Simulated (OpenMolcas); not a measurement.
## Multiconfigurational calculation for Tm³⁺

System: Tm³⁺, among 2 point charges of −2 e at 2.67 Å, linear (D∞h), whose field is part of the energies.
Method: state-averaged CASSCF, active space 12 electrons in the shell 4f, basis ANO-RCC-VTZP, DKH2 scalar Hamiltonian, spin-orbit coupling by RASSI with atomic mean-field integrals (OpenMolcas).

## Summary

```tsv
quantity	value
outcome	converged
energy of the lowest spin-free term	−13555.77577 hartree
energy of the lowest spin-orbit level	−13555.80738 hartree
largest spread among components of a term	0.0 cm⁻¹
hardware	1 thread of Arm Neoverse V1, 24 GiB of memory available, shared host
wall time	14 s
```

## Remarks

Without dynamic correlation the splittings between terms come out too large, often by 20 to 50 %. Limits: point charges have no covalency.

## Input file
```
&GATEWAY
Coord
1

Tm 0.0 0.0 0.0
Basis=ANO-RCC-VTZP
Group=XYZ
NoMove
AngMom=0.0 0.0 0.0
AMFI
XField
1 Angstrom 0
0.000000 0.000000 2.670000 -2.000000
&SEWARD
&RASSCF
FileOrb=start.orb
Symmetry=1
Spin=3
nActEl=12 0 0
Inactive=15 12
Ras2=0 7
CIRoot=21 21 1
SDav=21
CIMx=300
Iter=120 100
PrWF=0.3
OrbListing=Nothing
MaxOrb=0
>>> COPY $Project.JobIph JOB001
&RASSCF
FileOrb=start.orb
Symmetry=1
Spin=1
nActEl=12 0 0
Inactive=15 12
Ras2=0 7
CIRoot=28 28 1
SDav=28
CIMx=300
Iter=120 100
PrWF=0.3
OrbListing=Nothing
MaxOrb=0
CIOnly
>>> COPY $Project.JobIph JOB002
&RASSI
NrOfJobIphs=2 21 27
1 2 3 4 5 6 7 8 9 10 11 12 13 14 15 16 17 18 19 20 21
1 2 3 4 5 6 7 8 9 10 11 12 13 14 15 16 17 18 19 20 21 22 23 24 25 26 27
IphNames
JOB001
JOB002
EJob
SpinOrbit
DIPRint=1.0
SOCoupling=1000.0
Subsets=2
Property=9
'ANGMOM' 1 'ANGMOM' 2 'ANGMOM' 3 'MLTPL  1' 1 'MLTPL  1' 2 'MLTPL  1' 3
'AMFI' 1 'AMFI' 2 'AMFI' 3
SOProperty=3
'ANGMOM' 1 'ANGMOM' 2 'ANGMOM' 3
```

The file start.orb holds starting orbitals from an earlier step. A driver script formed the levels outside the program, from RASSI's spin-orbit matrix and the active-space energies, averaged over the components of each term or state.

Command:
```bash
OMP_NUM_THREADS=1 MOLCAS_MEM=2252 MOLCAS_PROJECT=a pymolcas a.inp > a.log  # once for each step of the input, in one work folder
```

## The program's output (extracts)
```
--- SEWARD ---
Basis set label: TM.ANO-RCC...8S7P5D3F2G1H.

      Electronic valence basis set:
      ------------------
      Associated Effective Charge  69.000000 au
      Associated Actual Charge     69.000000 au
      Nuclear Model: Point charge

      Shell  nPrim  nBasis  Cartesian Spherical Contaminant
         s      25       8        X
         p      22       7        X
         d      15       5                 X
         f      11       3                 X
         g       4       2                 X
         h       2       1                 X
                  Relativistic Douglas-Kroll-Hess integrals:
                    - DKH order of Hamiltonian: 2
                    - DKH order of Properties : 0
                  Atomic mean-field integrals
--- RASSCF ---
Wave function specifications:
      -----------------------------

      Number of closed shell electrons          54
      Number of electrons in active shells      12
      Max number of holes in RAS1 space          0
      Max nr of electrons in RAS3 space          0
      Number of inactive orbitals               27
      Number of active orbitals                  7
      Number of secondary orbitals              70
      Spin quantum number                      1.0
      State symmetry                             1
Orbital specifications:
      -----------------------

      Symmetry species                           1   2
                                                ag  au
      Frozen orbitals                            0   0
      Inactive orbitals                         15  12
      Active orbitals                            0   7
      RAS1 orbitals                              0   0
      RAS2 orbitals                              0   7
      RAS3 orbitals                              0   0
      Secondary orbitals                        36  34
      Deleted orbitals                           0   0
      Number of basis functions                 51  53
      Number of CSFs                            21
      Number of root(s) required                21
      Iter CI   SX   CI       RASSCF       Energy    max ROT     max BLB   max BLB  Level Ln srch  Step   QN
          iter iter root      energy       change     param      element    value   shift minimum  type update
 Nr of preliminary CI iterations:   1
      Total energies have been shifted. Add               -13000.00 au
        1   1   11    0  -555.54838079    0.00E+00  -7.38E-02   16  32 2  4.43E-01*  0.06   0.00    SX    NO
        2   1   13    0  -555.58574090   -3.74E-02*  7.46E-02   19  35 2 -4.34E-01*  0.00   0.00    SX    NO
        3   1   11    0  -555.53023061    5.55E-02* -7.79E-02   19  35 2  5.34E-01*  0.06   0.00    SX    NO
        4   1   13    0  -555.52228894    7.94E-03* -8.38E-02   19  35 2 -5.13E-01*  0.00   0.00    SX    NO
        5   1   11    0  -555.46675986    5.55E-02* -2.62E-02   19  35 2  6.14E-01*  0.09   0.48    LS   YES
        6   1   12    0  -555.69096616   -2.24E-01* -3.45E-02   19  35 2  2.46E-01*  0.00   1.68    SX   YES
        7   1   12    0  -555.70795941   -1.70E-02* -2.85E-02   19  35 2 -1.86E-01*  0.00   0.56    SX   YES
        8   1   11    0  -555.71239591   -4.44E-03* -2.66E-02   19  35 2  1.76E-01*  0.00   0.52    SX   YES
        9   1   12    0  -555.71638650   -3.99E-03*  2.47E-02   13  29 2 -1.55E-01*  0.00   0.52    SX   YES
       10   1   11    0  -555.71744110   -1.05E-03* -2.39E-02   13  29 2  1.54E-01*  0.00   0.51    SX   YES
       11   1   12    0  -555.71920780   -1.77E-03*  2.31E-02   19  35 2 -1.43E-01*  0.00   0.51    SX   YES
       12   1   11    0  -555.71939068   -1.83E-04*  2.27E-02   19  35 2  1.45E-01*  0.00   0.50    SX   YES
       13   1   12    0  -555.72043299   -1.04E-03* -2.23E-02   13  29 2 -1.38E-01*  0.00   0.51    SX   YES
       14   1   11    0  -555.72028644    1.47E-04* -1.61E-02   19  35 2  1.41E-01*  0.00   0.50    SX   YES
       15   1   11    0  -555.73207413   -1.18E-02*  4.85E-03   19  35 2 -6.08E-02*  0.00   0.69    QN   YES
       16   1    8    0  -555.73488504   -2.81E-03* -1.69E-04   19  42 2  8.52E-04*  0.00   0.99    QN   YES
       17   1    8    0  -555.73488683   -1.79E-06* -3.16E-05   15  18 1 -1.85E-04*  0.00   1.11    QN   YES
       18   1    5    0  -555.73488688   -5.28E-08*  1.95E-06    9  18 1  2.30E-05   0.00   1.03    QN   YES
       19   1    3    0  -555.73488688   -1.69E-10  -2.00E-07    9  18 1  1.67E-06   0.00   2.50    QN   YES
      Convergence after 19 iterations
       20   1    3    0  -555.73488688   -2.55E-11  -2.00E-07    9  18 1 -1.52E-07   0.00   2.50    QN   YES
      Natural orbitals and occupation numbers for root  1
      sym 2:   1.990533   1.696269   1.313198   2.000000   1.313198   1.696269   1.990533
      Natural orbitals and occupation numbers for root  2
      sym 2:   2.000000   1.367408   1.983558   1.649034   1.649034   1.367408   1.983558
      Natural orbitals and occupation numbers for root  3
      sym 2:   1.983558   1.983558   1.367408   1.367408   1.649034   1.649034   2.000000
::    RASSCF root number  1 Total energy: -13555.77577133
::    RASSCF root number  2 Total energy: -13555.77540422
::    RASSCF root number  3 Total energy: -13555.77540422
::    RASSCF root number  4 Total energy: -13555.77423906
::    RASSCF root number  5 Total energy: -13555.77423906
::    RASSCF root number  6 Total energy: -13555.77216163
::    RASSCF root number  7 Total energy: -13555.77216163
::    RASSCF root number  8 Total energy: -13555.76910947
::    RASSCF root number  9 Total energy: -13555.76910947
::    RASSCF root number 10 Total energy: -13555.76506090
::    RASSCF root number 11 Total energy: -13555.76506090
::    RASSCF root number 12 Total energy: -13555.73705953
::    RASSCF root number 13 Total energy: -13555.73705953
::    RASSCF root number 14 Total energy: -13555.73469160
::    RASSCF root number 15 Total energy: -13555.73469160
::    RASSCF root number 16 Total energy: -13555.73332515
::    RASSCF root number 17 Total energy: -13555.73332515
::    RASSCF root number 18 Total energy: -13555.73276502
::    RASSCF root number 19 Total energy: -13555.60411197
::    RASSCF root number 20 Total energy: -13555.60411197
::    RASSCF root number 21 Total energy: -13555.59376110
--- RASSCF ---
Wave function specifications:
      -----------------------------

      Number of closed shell electrons          54
      Number of electrons in active shells      12
      Max number of holes in RAS1 space          0
      Max nr of electrons in RAS3 space          0
      Number of inactive orbitals               27
      Number of active orbitals                  7
      Number of secondary orbitals              70
      Spin quantum number                      0.0
      State symmetry                             1
Orbital specifications:
      -----------------------

      Symmetry species                           1   2
                                                ag  au
      Frozen orbitals                            0   0
      Inactive orbitals                         15  12
      Active orbitals                            0   7
      RAS1 orbitals                              0   0
      RAS2 orbitals                              0   7
      RAS3 orbitals                              0   0
      Secondary orbitals                        36  34
      Deleted orbitals                           0   0
      Number of basis functions                 51  53
      Number of CSFs                            28
      Number of root(s) required                28
      Iter CI   SX   CI       RASSCF       Energy    max ROT     max BLB   max BLB  Level Ln srch  Step   QN
          iter iter root      energy       change     param      element    value   shift minimum  type update
 Nr of preliminary CI iterations:   1
        1   1    0    0-13555.64899251    0.00E+00   0.00E+00   18  34 2 -6.41E-03*  0.00   0.00    SX    NO
      Natural orbitals and occupation numbers for root  1
      sym 2:   1.912492   1.379066   1.984323   1.448237   1.984323   1.379066   1.912492
      Natural orbitals and occupation numbers for root  2
      sym 2:   2.000000   1.457264   1.457264   1.931270   1.611467   1.611467   1.931270
      Natural orbitals and occupation numbers for root  3
      sym 2:   2.000000   1.457264   1.931270   1.611467   1.457264   1.611467   1.931270
::    RASSCF root number  1 Total energy: -13555.73066445
::    RASSCF root number  2 Total energy: -13555.73060343
::    RASSCF root number  3 Total energy: -13555.73060343
::    RASSCF root number  4 Total energy: -13555.73044059
::    RASSCF root number  5 Total energy: -13555.73044059
::    RASSCF root number  6 Total energy: -13555.73000872
::    RASSCF root number  7 Total energy: -13555.73000872
::    RASSCF root number  8 Total energy: -13555.72860037
::    RASSCF root number  9 Total energy: -13555.72860037
::    RASSCF root number 10 Total energy: -13555.64654839
::    RASSCF root number 11 Total energy: -13555.64654839
::    RASSCF root number 12 Total energy: -13555.64016537
::    RASSCF root number 13 Total energy: -13555.64016537
::    RASSCF root number 14 Total energy: -13555.63878924
::    RASSCF root number 15 Total energy: -13555.62280324
::    RASSCF root number 16 Total energy: -13555.62222974
::    RASSCF root number 17 Total energy: -13555.62222974
::    RASSCF root number 18 Total energy: -13555.62052548
::    RASSCF root number 19 Total energy: -13555.62052548
::    RASSCF root number 20 Total energy: -13555.61774419
::    RASSCF root number 21 Total energy: -13555.61774419
::    RASSCF root number 22 Total energy: -13555.61397959
::    RASSCF root number 23 Total energy: -13555.61397959
::    RASSCF root number 24 Total energy: -13555.60935908
::    RASSCF root number 25 Total energy: -13555.60935908
::    RASSCF root number 26 Total energy: -13555.60401927
::    RASSCF root number 27 Total energy: -13555.60401927
::    RASSCF root number 28 Total energy: -13555.39108501
--- RASSI ---
SPIN-FREE ENERGIES:
  (Shifted by EMIN (a.u.) =     -13555.7757713321)

 SF State       Relative EMIN(au)   Rel lowest level(eV)    D:o, cm**(-1)      L_eff

     1             0.0000000000        0.0000000000              0.0000         5.0
     2             0.0003671116        0.0099896148             80.5717         5.0
     3             0.0003671116        0.0099896148             80.5717         5.0
     4             0.0015322757        0.0416953451            336.2956         5.0
     5             0.0015322757        0.0416953451            336.2956         5.0
     6             0.0036097051        0.0982250784            792.2387         5.0
     7             0.0036097051        0.0982250784            792.2387         5.0
     8             0.0066618576        0.1812783810           1462.1087         5.0
     9             0.0066618576        0.1812783810           1462.1087         5.0
    10             0.0107104328        0.2914457234           2350.6683         5.0
    11             0.0107104328        0.2914457234           2350.6683         5.0
    12             0.0387118034        1.0534018350           8496.2588         3.0
    13             0.0387118034        1.0534018350           8496.2588         3.0
    14             0.0410797368        1.1178365854           9015.9601         3.0
    15             0.0410797368        1.1178365854           9015.9601         3.0
    16             0.0424461852        1.1550195405           9315.8609         3.0
    17             0.0424461852        1.1550195405           9315.8609         3.0
    18             0.0430063127        1.1702613850           9438.7946         3.0
    22             0.0451068824        1.2274207994           9899.8164         4.0
    23             0.0451679052        1.2290813153           9913.2094         4.0
    24             0.0451679052        1.2290813153           9913.2094         4.0
    25             0.0453307444        1.2335123947           9948.9484         4.0
    26             0.0453307444        1.2335123947           9948.9484         4.0
    27             0.0457626153        1.2452641998          10043.7331         4.0
    28             0.0457626153        1.2452641998          10043.7331         4.0
    29             0.0471709637        1.2835873123          10352.8299         4.0
    30             0.0471709637        1.2835873123          10352.8299         4.0
    31             0.1292229416        3.5163353744          28361.1575         2.0
    32             0.1292229416        3.5163353744          28361.1575         2.0
    33             0.1356059586        3.6900261155          29762.0678         2.0
    34             0.1356059586        3.6900261155          29762.0678         2.0
    35             0.1369820944        3.7274726793          30064.0947         2.0
    36             0.1529680945        4.1624739038          33572.6162         6.0
    37             0.1535415925        4.1780795778          33698.4844         6.0
    38             0.1535415925        4.1780795778          33698.4844         6.0
    39             0.1552458560        4.2244549519          34072.5270         6.0
    40             0.1552458560        4.2244549519          34072.5270         6.0
    41             0.1580271416        4.3001375887          34682.9487         6.0
    42             0.1580271416        4.3001375887          34682.9487         6.0
    43             0.1617917377        4.4025774654          35509.1820         6.0
Eigenvalues of complex Hamiltonian:
   -----------------------------------
  (Shifted by EMIN (a.u.) =     -13555.7757713321)

 SO State       Relative EMIN(au)   Rel lowest level(eV)    D:o, cm**(-1)     J-value

     1            -0.0316081101        0.0000000000              0.0000         6.0
     2            -0.0313507397        0.0070034062             56.4863         5.9
     3            -0.0313507397        0.0070034061             56.4863         5.9
     4            -0.0305586913        0.0285561394            230.3208         5.7
     5            -0.0305586913        0.0285561394            230.3208         5.7
     6            -0.0291785468        0.0661117848            533.2275         5.3
     7            -0.0291785468        0.0661117848            533.2275         5.3
     8            -0.0271438497        0.1214787140            979.7919         4.6
     9            -0.0271438497        0.1214787140            979.7919         4.6
    10            -0.0244012998        0.1961072997           1581.7120         3.7
    11            -0.0244012998        0.1961072997           1581.7120         3.7
    12            -0.0209166964        0.2909281874           2346.4941         2.0
    13            -0.0209166964        0.2909281874           2346.4941         2.0
    14             0.0031218969        0.9450516340           7622.3555         1.6
    15             0.0031218969        0.9450516340           7622.3555         1.6
    16             0.0031344997        0.9453945736           7625.1215         2.9
    17             0.0031344997        0.9453945737           7625.1215         2.9
    18             0.0034113241        0.9529273501           7685.8774         3.6
    19             0.0034113241        0.9529273500           7685.8774         3.6
    20             0.0037252025        0.9614684159           7754.7658         3.9
    21             0.0037252025        0.9614684159           7754.7658         3.9
    22             0.0038663016        0.9653079198           7785.7334         4.0
    23             0.0064614614        1.0359258140           8355.3052         5.0
    24             0.0069382276        1.0488992841           8459.9433         4.9
    25             0.0069382276        1.0488992837           8459.9433         4.9
    26             0.0082136251        1.0836046165           8739.8606         4.6
    27             0.0082136251        1.0836046166           8739.8606         4.6
    28             0.0101372153        1.1359481744           9162.0399         4.1
    29             0.0101372153        1.1359481743           9162.0399         4.1
    30             0.0127396901        1.2067651211           9733.2171         3.3
    31             0.0127396901        1.2067651210           9733.2171         3.3
    32             0.0162157689        1.3013540426          10496.1282         1.8
    33             0.0162157689        1.3013540426          10496.1282         1.8
    34             0.0310266188        1.7043777997          13746.7340         4.0
    35             0.0312554070        1.7106034458          13796.9473         3.9
    36             0.0312554070        1.7106034459          13796.9473         3.9
    37             0.0320914396        1.7333530507          13980.4352         3.5
    38             0.0320914396        1.7333530506          13980.4352         3.5
    39             0.0337084169        1.7773532441          14335.3207         2.8
    40             0.0337084169        1.7773532441          14335.3207         2.8
    41             0.0361242388        1.8430911080          14865.5323         1.6
Weights of the five most important spin-orbit-free states for each spin-orbit state.

 SO State  Total energy (au)           Spin-free states, spin, and weights
 -------------------------------------------------------------------------------------------------------
    1        -0.031608       1 1.0  0.5329    2 1.0  0.2296    3 1.0  0.2296   36 0.0  0.0064   22 0.0  0.0013
    2        -0.031351       3 1.0  0.5152    1 1.0  0.3292    5 1.0  0.0739    4 1.0  0.0739   38 0.0  0.0063
    3        -0.031351       2 1.0  0.5152    1 1.0  0.3292    4 1.0  0.0739    5 1.0  0.0739   37 0.0  0.0063
    4        -0.030559       4 1.0  0.2533    3 1.0  0.2227    2 1.0  0.2227    5 1.0  0.2097    7 1.0  0.0421
    5        -0.030559       5 1.0  0.2533    3 1.0  0.2227    2 1.0  0.2227    4 1.0  0.2097    6 1.0  0.0421
    6        -0.029179       7 1.0  0.3756    4 1.0  0.2876    5 1.0  0.2876    9 1.0  0.0197    8 1.0  0.0197
    7        -0.029179       6 1.0  0.3756    5 1.0  0.2876    4 1.0  0.2876    8 1.0  0.0197    9 1.0  0.0197
    8        -0.027144       7 1.0  0.3567    6 1.0  0.3567    8 1.0  0.1766    9 1.0  0.0915   10 1.0  0.0060
    9        -0.027144       7 1.0  0.3567    6 1.0  0.3567    9 1.0  0.1766    8 1.0  0.0915   11 1.0  0.0060
   10        -0.024401       9 1.0  0.4272    8 1.0  0.4272   10 1.0  0.0705   11 1.0  0.0689   45 0.0  0.0031
   11        -0.024401       9 1.0  0.4272    8 1.0  0.4272   11 1.0  0.0705   10 1.0  0.0689   46 0.0  0.0031
   12        -0.020917      11 1.0  0.4970   10 1.0  0.4970   48 0.0  0.0030   47 0.0  0.0030    8 1.0  0.0000
```

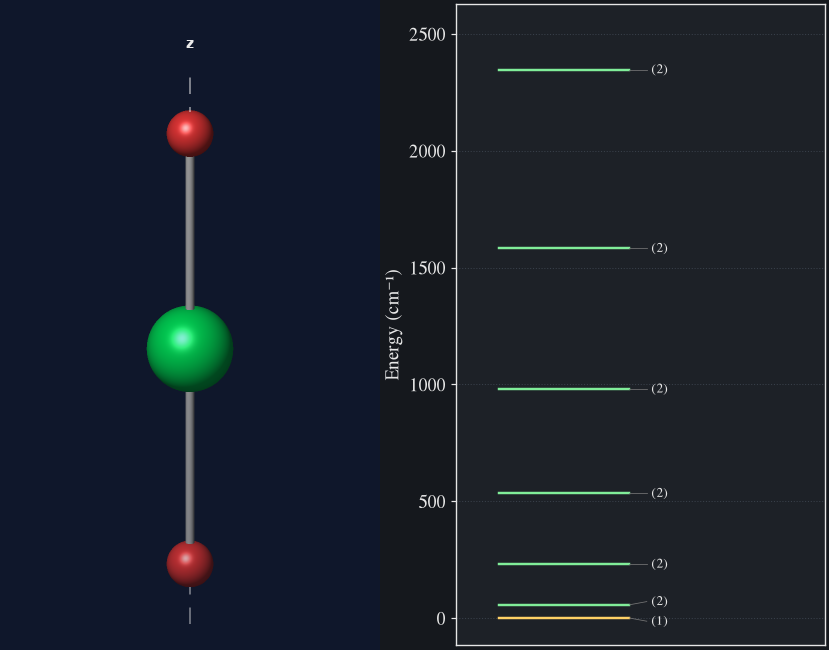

Tm³⁺ (4f¹²) among 2 point charges of −2 e at 2.67 Å, arranged as: linear (D∞h), with its levels. Labels give the representation in O, Td, D4 or D3 as the site allows (double group for half-integer spin) where it could be assigned and, in brackets, the degeneracy; spin-free states, where drawn, share the zero of the spin-orbit levels. The ground level is non-degenerate, 99 % from states of spin multiplicity 3 (of the 28 states of multiplicity 1, 27 enter the spin-orbit step), effective J = 5.98, with |mJ| = 0 the largest share (100 %). The next level lies at 56 cm⁻¹. The lowest J multiplet spreads over 2,350 cm⁻¹.
